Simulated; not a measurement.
**Rh: geometry relaxation**

- system: Rh (Fm-3m, 1 atom in the cell)
- method: DFT LDA, scalar-relativistic, plane waves, PAW, no spin polarisation

The structure derives from an entry of the Crystallography Open Database. Figures and captions count atoms from 1; the log counts them from 0 in places.

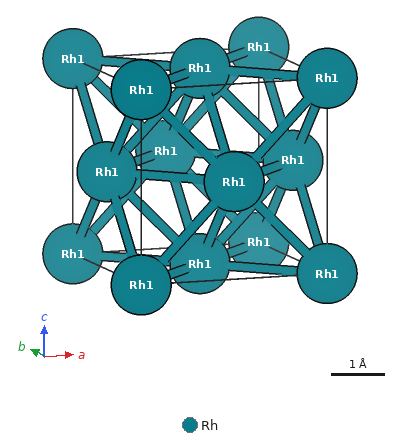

Fig. 1: The starting structure (ball-and-stick view of the cell 4 times as large as that of the calculation, set on its symmetry axes, seen slightly off an axis; atoms are numbered from 1 in the order of the input). Near neighbours in the crystal (not all of them lie inside the picture): Rh has 12 Rh at 2.69 Å.

**The input**
```yaml
crystal:
  lattice:
    - [0.0, 1.90155, 1.90155]
    - [1.90155, 0.0, 1.90155]
    - [1.90155, 1.90155, 0.0]
  atoms:
    - { symbol: Rh, position: [0.0, 0.0, 0.0] }
basis:
  ecutwfc: 420
kpoints:
  mp_grid: { grid: [8, 8, 8] }
hamiltonian:
  xc: lda
scf:
  occupations: { method: gaussian, width: 0.1 }
output:
  forces: true
  stress: true
  eigenvalues: true
relax:
  adjacent_minimum: "off"
  f_tol: 0.05
  max_steps: 80
  cell: { stress_tol: 0.5 }
```

Command:
```bash
dft run input.yaml --threads 1 --pin off --max-ram 3072MiB --backend cpu --events-out ev --progress --plain --runs-dir out
```

**Log**
```
Engine: dft, x86_64-unknown-linux-gnu
Pseudopotentials: kind: paw
Pseudopotential: Rh, paw, valence charge 17, recommended cutoff 420 eV (normal), Rh.paw
Functional definition: SPW92
  exchange = slater_x
  correlation = pw_c
Crystal: 1 atoms, lattice volume = 13.752 Å³
Basis set: ecut = 420 eV, 283 PW (Γ)
Bands: 13, of which v1, the nominal top of the filled ones, is band 9 counted from 1 (8 counted from 0)
Symmetry: 48 space group operations
Space group: Fm-3m (ITA 225), of the structure as read, at distance tolerance 2.4e-5 Å
k-points: 29 of 512
Non-local potential: Rh, projectors of the file, l = 0: 3, l = 1: 2, l = 2: 2, l = 3: 1
PAW form: soft (Blöchl's): semilocal exchange-correlation on the pseudo side does not see the compensation charge
PAW frozen core: Rh, regenerated for the run's functional, and the local potential with it (the file was generated under x = pbe(κ = 0.804, μ = 0.2195149727645171), c = pbe(β = 0.06672455060314922))
PAW one-centre angular grid: Rh, 590 points (default); XC on 64 Gauss nodes
Initial density: superposition of atomic densities (neutral atoms: chi_scale 0, normalization atom), corrected by the library's trained network
Initial wavefunctions: pseudopotential atomic-orbital guess
Functional: x = slater, c = lda
SCF iter   1: F=—  HF=-6278.599821 eV  |F-HF|=—  |Δ(HF+E_count)|=         —  Δρ=9.66e-3  dr2=4.87e-3  ethr=1.77e-3  ⟨swp⟩=4.7  Hψ=2025  notcnv=0
preconditioner: auto → none  [metal: Δε(μ)=0.098 eV  Ē_g=13.991 eV  σ=0.100 eV  W_gap=0.49  n_scr=0 (ndim 8)  ℏωp=30.0 eV  f_vac=0.000  D(μ)=1.99/eV (n_scr^D=26)]
SCF iter   2: F=—  HF=-6278.598767 eV  |F-HF|=—  |Δ(HF+E_count)|=   1.05e-3  Δρ=4.45e-3  dr2=7.10e-4  ethr=2.86e-5  ⟨swp⟩=2.4  Hψ=766  notcnv=0
SCF iter   3: F=—  HF=-6278.598639 eV  |F-HF|=—  |Δ(HF+E_count)|=   1.28e-4  Δρ=2.31e-3  dr2=1.10e-4  ethr=4.17e-6  ⟨swp⟩=2.7  Hψ=586  notcnv=0
SCF iter   4: F=—  HF=-6278.598629 eV  |F-HF|=—  |Δ(HF+E_count)|=   9.93e-6  Δρ=3.42e-4  dr2=2.33e-6  ethr=6.45e-7  ⟨swp⟩=1.0  Hψ=367  notcnv=0
SCF iter   5: F=—  HF=-6278.598631 eV  |F-HF|=—  |Δ(HF+E_count)|=   1.88e-6  Δρ=3.20e-5  dr2=3.63e-8  ethr=1.37e-8  ⟨swp⟩=2.0  Hψ=394  notcnv=0
SCF iter   6: F=-6278.598631 eV  HF=-6278.598631 eV  |F-HF|=2.91e-11  |Δ(HF+E_count)|=   6.79e-9  Δρ=3.28e-6  dr2=2.93e-10  ethr=2.13e-10  ⟨swp⟩=3.0  Hψ=1401  notcnv=0
SCF 1 converged in 6 iterations: F = -6278.598631 eV  dr2 = 2.93e-10
  greatest PAW one-centre occupation: 1.000 electrons in one spin orbital (limit 2), on the Rh atom at site 0 (counted from 0), in its partial waves of l = 0
relax step   1: F+E_penalty+E_count = -6278.59863082 eV  Δ(F+E_penalty+E_count) = +0.000e0 eV  max|allowed force component| = 0.000e0 eV/Å  Δτ_max = 0.0000 Å  P = -10.397 GPa  Ω = 13.752 Å³  (6 SCF iters, dr2 threshold 1.00e-7 eV, accepted)
Crystal: 1 atoms, lattice volume = 12.835 Å³
Basis set: ecut = 420 eV, 259 PW (Γ)
Initial density: handed on by an earlier stage of this run
Initial wavefunctions: those handed on with the density
iter 1 solved again at ethr=2.17e-5 eV; its pass at ethr=3.10e-3 eV (dr2=3.68e-3 eV) is discarded
SCF iter   1: F=—  HF=-6278.602283 eV  |F-HF|=—  |Δ(HF+E_count)|=         —  Δρ=6.33e-3  dr2=3.67e-3  ethr=2.17e-5  ⟨swp⟩=1.0  Hψ=2701  notcnv=0
preconditioner: auto → none  [insulator: Δε(μ)=0.111 eV  Ē_g=14.773 eV  σ=0.100 eV  W_gap=0.54  n_scr=0 (ndim 8)  ℏωp=31.1 eV  f_vac=0.000  D(μ)=1.67/eV (n_scr^D=26)  ε∞_Penn≈5.4]
SCF iter   2: F=—  HF=-6278.601363 eV  |F-HF|=—  |Δ(HF+E_count)|=   9.21e-4  Δρ=2.97e-3  dr2=3.83e-4  ethr=2.16e-5  ⟨swp⟩=2.1  Hψ=510  notcnv=0
SCF iter   3: F=—  HF=-6278.601298 eV  |F-HF|=—  |Δ(HF+E_count)|=   6.49e-5  Δρ=1.26e-3  dr2=5.95e-5  ethr=2.25e-6  ⟨swp⟩=2.8  Hψ=584  notcnv=0
SCF iter   4: F=—  HF=-6278.601295 eV  |F-HF|=—  |Δ(HF+E_count)|=   2.85e-6  Δρ=2.22e-4  dr2=1.60e-6  ethr=3.50e-7  ⟨swp⟩=1.0  Hψ=377  notcnv=0
SCF iter   5: F=-6278.601296 eV  HF=-6278.601295 eV  |F-HF|=4.07e-9  |Δ(HF+E_count)|=   6.01e-7  Δρ=1.80e-5  dr2=8.48e-9  ethr=5.88e-10  ⟨swp⟩=3.6  Hψ=1466  notcnv=0
SCF 2 converged in 5 iterations: F = -6278.601296 eV  dr2 = 8.48e-9
relax step   2: F+E_penalty+E_count = -6278.60129550 eV  Δ(F+E_penalty+E_count) = -2.665e-3 eV  max|allowed force component| = 0.000e0 eV/Å  Δτ_max = 0.0000 Å  P = +11.162 GPa  Ω = 12.835 Å³  energy of the carried Pulay correction = +5.742e-4 eV  (5 SCF iters, dr2 threshold 1.00e-7 eV, accepted)
Crystal: 1 atoms, lattice volume = 13.294 Å³
iter 1 solved again at ethr=4.39e-6 eV; its pass at ethr=3.10e-3 eV (dr2=7.46e-4 eV) is discarded
SCF iter   1: F=—  HF=-6278.615547 eV  |F-HF|=—  |Δ(HF+E_count)|=         —  Δρ=3.12e-3  dr2=9.23e-4  ethr=4.39e-6  ⟨swp⟩=1.2  Hψ=2537  notcnv=0
preconditioner: auto → none  [insulator: Δε(μ)=0.106 eV  Ē_g=14.393 eV  σ=0.100 eV  W_gap=0.52  n_scr=0 (ndim 8)  ℏωp=30.6 eV  f_vac=0.000  D(μ)=1.89/eV (n_scr^D=26)  ε∞_Penn≈5.5]
SCF iter   2: F=—  HF=-6278.615328 eV  |F-HF|=—  |Δ(HF+E_count)|=   2.19e-4  Δρ=1.52e-3  dr2=1.08e-4  ethr=4.39e-6  ⟨swp⟩=2.0  Hψ=507  notcnv=0
SCF iter   3: F=—  HF=-6278.615308 eV  |F-HF|=—  |Δ(HF+E_count)|=   1.92e-5  Δρ=6.38e-4  dr2=1.65e-5  ethr=6.33e-7  ⟨swp⟩=2.8  Hψ=595  notcnv=0
SCF iter   4: F=—  HF=-6278.615317 eV  |F-HF|=—  |Δ(HF+E_count)|=   8.91e-6  Δρ=1.33e-4  dr2=6.31e-7  ethr=9.72e-8  ⟨swp⟩=1.0  Hψ=377  notcnv=0
SCF iter   5: F=-6278.615317 eV  HF=-6278.615317 eV  |F-HF|=1.92e-9  |Δ(HF+E_count)|=   1.85e-7  Δρ=1.25e-5  dr2=4.73e-9  ethr=5.88e-10  ⟨swp⟩=4.7  Hψ=1429  notcnv=0
SCF 3 converged in 5 iterations: F = -6278.615317 eV  dr2 = 4.73e-9
relax step   3: F+E_penalty+E_count = -6278.61531742 eV  Δ(F+E_penalty+E_count) = -1.402e-2 eV  max|allowed force component| = 0.000e0 eV/Å  Δτ_max = 0.0000 Å  P = -0.749 GPa  Ω = 13.294 Å³  energy of the carried Pulay correction = +2.820e-4 eV  (5 SCF iters, dr2 threshold 1.00e-7 eV, accepted)
Crystal: 1 atoms, lattice volume = 13.264 Å³
iter 1 solved again at ethr=2.19e-8 eV; its pass at ethr=3.10e-3 eV (dr2=3.73e-6 eV) is discarded
SCF iter   1: F=—  HF=-6278.615412 eV  |F-HF|=—  |Δ(HF+E_count)|=         —  Δρ=2.00e-4  dr2=4.05e-6  ethr=2.19e-8  ⟨swp⟩=2.0  Hψ=2435  notcnv=0
preconditioner: auto → none  [insulator: Δε(μ)=0.106 eV  Ē_g=14.411 eV  σ=0.100 eV  W_gap=0.52  n_scr=0 (ndim 8)  ℏωp=30.6 eV  f_vac=0.000  D(μ)=1.86/eV (n_scr^D=26)  ε∞_Penn≈5.5]
SCF iter   2: F=—  HF=-6278.615411 eV  |F-HF|=—  |Δ(HF+E_count)|=   1.03e-6  Δρ=9.56e-5  dr2=4.47e-7  ethr=2.19e-8  ⟨swp⟩=2.1  Hψ=510  notcnv=0
SCF iter   3: F=-6278.615410 eV  HF=-6278.615410 eV  |F-HF|=5.28e-9  |Δ(HF+E_count)|=   9.63e-8  Δρ=4.00e-5  dr2=6.45e-8  ethr=5.88e-10  ⟨swp⟩=4.9  Hψ=1708  notcnv=0
SCF 4 converged in 3 iterations: F = -6278.615410 eV  dr2 = 6.45e-8
relax step   4: F+E_penalty+E_count = -6278.61541048 eV  Δ(F+E_penalty+E_count) = -9.306e-5 eV  max|allowed force component| = 0.000e0 eV/Å  Δτ_max = 0.0000 Å  P = -0.048 GPa  Ω = 13.264 Å³  energy of the carried Pulay correction = +3.007e-4 eV  (3 SCF iters, dr2 threshold 1.00e-7 eV, accepted)
Initial wavefunctions: pseudopotential atomic-orbital guess (no wavefunctions were taken with the density)
iter 1 solved again at ethr=1.08e-8 eV; its pass at ethr=3.10e-3 eV (dr2=1.83e-6 eV) is discarded
SCF iter   1: F=—  HF=-6278.615158 eV  |F-HF|=—  |Δ(HF+E_count)|=         —  Δρ=8.49e-5  dr2=1.21e-7  ethr=1.08e-8  ⟨swp⟩=3.2  Hψ=3146  notcnv=0
SCF iter   2: F=—  HF=-6278.615158 eV  |F-HF|=—  |Δ(HF+E_count)|=   2.25e-8  Δρ=4.08e-5  dr2=2.81e-8  ethr=7.12e-10  ⟨swp⟩=1.0  Hψ=377  notcnv=0
SCF iter   3: F=—  HF=-6278.615158 eV  |F-HF|=—  |Δ(HF+E_count)|=   1.31e-8  Δρ=8.04e-6  dr2=7.36e-9  ethr=1.65e-10  ⟨swp⟩=2.4  Hψ=587  notcnv=0
SCF iter   4: F=-6278.615158 eV  HF=-6278.615158 eV  |F-HF|=9.09e-13  |Δ(HF+E_count)|=   2.46e-9  Δρ=1.23e-6  dr2=5.13e-11  ethr=5.88e-12  ⟨swp⟩=2.7  Hψ=1376  notcnv=0
SCF 5 converged in 4 iterations: F = -6278.615158 eV  dr2 = 5.13e-11
relax step   5: F+E_penalty+E_count = -6278.61515792 eV  Δ(F+E_penalty+E_count) = +2.526e-4 eV  max|allowed force component| = 0.000e0 eV/Å  Δτ_max = 0.0000 Å  P = -0.069 GPa  Ω = 13.264 Å³  stress off target by 6.86e-2 GPa  SCF on the basis re-selected at this cell (its energy is not comparable with the rows above)  (4 SCF iters)
```

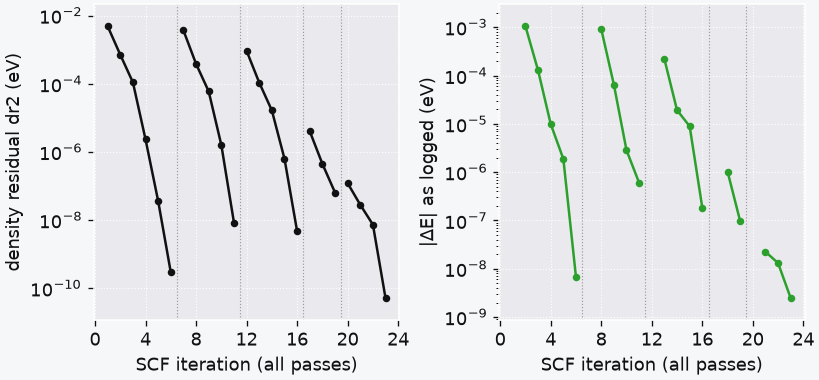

Fig. 2: Convergence of the self-consistent field: density residual dr2 and size of the energy change against the SCF iteration. The dotted lines part the SCF passes of the relaxation: geometry steps, rejected trials and re-solves on a re-selected basis. The 5 passes take 3 to 6 iterations each, 23 in all.

```
basis re-selected at this cell: Δ(F+E_penalty+E_count) = +2.526e-4 eV, ΔP = -0.021 GPa vs the last step (what re-selecting the basis moved, of the pressure what is left beyond the Pulay correction that the steps carried, after the strain that the cell walked since its last selection, with what the two solves' SCF thresholds leave and, on support functions, any second-order correction that the steps lacked; it is no measure of the basis error at this ecutwfc). This SCF's stress stands 6.86e-2 GPa from its target on what of the cell is left free (relax.cell.stress_tol is 5.00e-1 GPa) and its largest allowed force component is 0.00e0 eV/Å (relax.f_tol is 5.00e-2 eV/Å): within both
SCF converged after 4 iterations
Free energy (F): -6278.615158 eV
Harris-Foulkes:  -6278.615158 eV  (|F-HF|=9.09e-13)
Internal energy: -6278.605848 eV  (E = F + TS)
E sigma→0 (E₀):  -6278.610503 eV
Entropy (-TS):   -0.009310 eV (-9.310 meV/atom)
Fermi energy:    23.158968 eV
--- Per-component energies (eV) ---
  E_band       = -74.076302
  E_kinetic    = 574.888198
  E_local      = -1524.871829  (includes V_loc(G=0)·N_el)
  E_nonlocal   = 360.451900
  E_hartree    = 534.284878
  E_xc         = -221.184148
  E_vxc        = -278.905876  (∫ρ·V_xc dr)
  E_paw        = -3463.962575  (= ΣΔE_a)
  E_vpaw       = -274.208929  (= ΣTr[D̂ρ^β])
  E_aug_tail   = 0.000726  (compensation charges beyond the density's cutoff)
  E_ewald      = -2538.835481
  E_core_change = 0.622482  (= ΣΔE_core)
  E_smearing   = -0.009310  (= −TS)
  E_closure    = 0.000000  (closes the sum)
  Σ components = -6278.615158   (vs F -6278.615158, Δ=0.00e0)
--- Forces (eV/Å), atoms counted from 1 ---
  atom   1  Rh     0.00000000     0.00000000    -0.00000000
  max |Σ_I F_I| component: 1.36e-31 eV/Å
--- Stress (GPa, compression-positive) ---
       -0.068650      -0.000000      -0.000000
       -0.000000      -0.068650      -0.000000
       -0.000000      -0.000000      -0.068650
  P = ⅓ Tr σ = -0.0686 GPa (-0.686 kbar)
--- Band table (eV; the first three rows and the last of 29) ---
  k-point 0: bands = ["-55.6851", "-23.1658", "-23.1658", "-23.1658", "14.7965", "19.8512", "19.8512", "19.8512", "22.1116", "22.1116", "38.8500", "44.3361", "44.3361"]
  k-point 1: bands = ["-55.6658", "-23.2927", "-23.1829", "-23.1829", "15.4205", "19.6025", "20.0801", "20.0801", "22.0026", "22.0026", "39.7266", "41.9281", "45.2780"]
  k-point 2: bands = ["-55.6188", "-23.5934", "-23.2238", "-23.2238", "16.6289", "19.7199", "20.2421", "20.2421", "22.2729", "22.2729", "38.3521", "40.6067", "47.6062"]
  k-point 28: bands = ["-55.5079", "-23.7175", "-23.7175", "-23.4823", "17.8205", "19.0930", "19.0930", "21.8648", "24.2072", "32.9558", "32.9558", "34.5424", "36.1618"]
--- Relaxed structure (4 steps of the walk, 4 accepted, 1 SCFs on fresh bases) ---
  F+E_penalty+E_count = -6278.61515792 eV   max|allowed force component| = 0.000e0 eV/Å   (the final SCF, on the basis selected at the relaxed cell)
  cell:  # Å, volume = 13.2640 Å³
    - [3.964836363096881e-34, 1.8788035305918291, 1.8788035305918291]
    - [1.8788035305918291, 1.7833802115134568e-34, 1.8788035305918291]
    - [1.8788035305918291, 1.8788035305918291, -4.6972960928256215e-34]
  atoms:
    - { symbol: Rh, position: [0.0, 0.0, 0.0] }
```

**Trajectory as extended XYZ (Å, eV, eV/Å), 5 frames, from step=1 to step=5**
```
1
Lattice="0.0000 1.9016 1.9016 1.9016 0.0000 1.9016 1.9016 1.9016 0.0000" Properties=species:S:1:pos:R:3:forces:R:3 step=1 energy=-6278.59863 pressure_GPa=-10.40
Rh    0.0000    0.0000    0.0000    0.0000   0.0000   0.0000
1
Lattice="0.0000 1.8583 1.8583 1.8583 0.0000 1.8583 1.8583 1.8583 0.0000" Properties=species:S:1:pos:R:3:forces:R:3 step=2 energy=-6278.60130 pressure_GPa=11.16
Rh    0.0000    0.0000    0.0000    0.0000   0.0000   0.0000
1
Lattice="0.0000 1.8802 1.8802 1.8802 0.0000 1.8802 1.8802 1.8802 0.0000" Properties=species:S:1:pos:R:3:forces:R:3 step=3 energy=-6278.61532 pressure_GPa=-0.75
Rh    0.0000    0.0000    0.0000    0.0000   0.0000   0.0000
1
Lattice="0.0000 1.8788 1.8788 1.8788 0.0000 1.8788 1.8788 1.8788 0.0000" Properties=species:S:1:pos:R:3:forces:R:3 step=4 energy=-6278.61541 pressure_GPa=-0.05
Rh    0.0000    0.0000    0.0000    0.0000   0.0000   0.0000
1
Lattice="0.0000 1.8788 1.8788 1.8788 0.0000 1.8788 1.8788 1.8788 0.0000" Properties=species:S:1:pos:R:3:forces:R:3 step=5 energy=-6278.61516 pressure_GPa=-0.07
Rh    0.0000    0.0000    0.0000    0.0000   0.0000   0.0000
```

**Results in brief**

| quantity | value |
| --- | --- |
| outcome | converged |
| space group (tolerance 0.01 Å) | Fm-3m (225) |
| electrons treated | 17 |
| free energy | −6278.6152 eV |
| Fermi energy | 23.159 eV |
| gap on the k-point mesh | none (metallic) |
| pressure | −0.07 GPa |
| final volume | 13.26 Å³ |
| largest force (length of the vector) at the end | under 0.001 eV/Å |
| final cell | a = 2.657 Å, b = 2.657 Å, c = 2.657 Å, α = 60.00°, β = 60.00°, γ = 60.00° |
| hardware | 1 thread of Intel Xeon @ 2.50GHz (Skylake/Cascade Lake), 64 GiB of memory available, shared host |
| wall time | 2.7 s |
| peak memory | 0.33 GiB |
